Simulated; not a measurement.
# Which axis? Three views of Cs₂Pd₃Se₄

Cs₂Pd₃Se₄, orthorhombic, space group Fmmm (No. 69); a = 6.479 Å, b = 11.044 Å and c = 14.208 Å. Cell and atoms were relaxed with PBEsol.

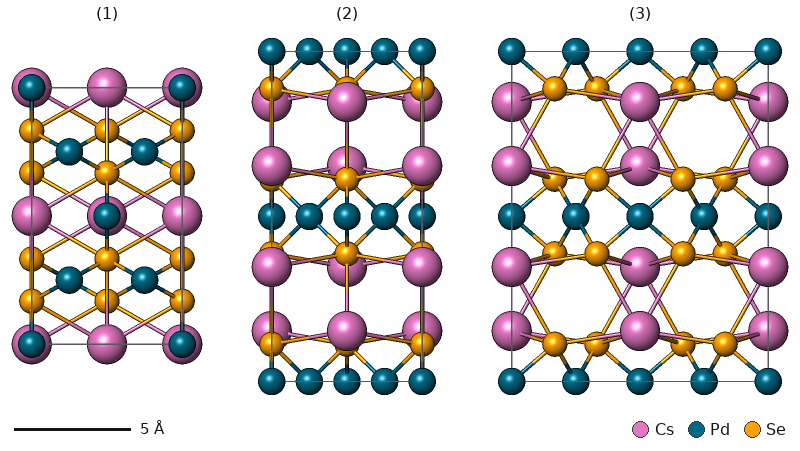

## Exercises

1. Panel (1) looks down which axis?
2. Panel (2) looks down which axis?
3. Panel (3) looks down which axis?

## Answers

1. Down c: its outline is spanned by a and b (6.48 by 11.04 Å), which the scale bar confirms.
2. Down b: its outline is spanned by a and c (6.48 by 14.21 Å), which the scale bar confirms.
3. Down a: its outline is spanned by b and c (11.04 by 14.21 Å), which the scale bar confirms.

Atoms that lie behind one another merge in such a view: the 68 balls drawn show at 43 places down a, 39 places down b and 25 places down c.

The structure is taken as given: this run doesn't tell whether it is the form that the compound takes at room conditions.

Measured cost: 4 min on 1 thread of Arm Neoverse V1, shared host (cell relaxation, PBEsol, Cs2Pd3Se4, 9 atoms, k-mesh 5×5×5, cutoff 420 eV).
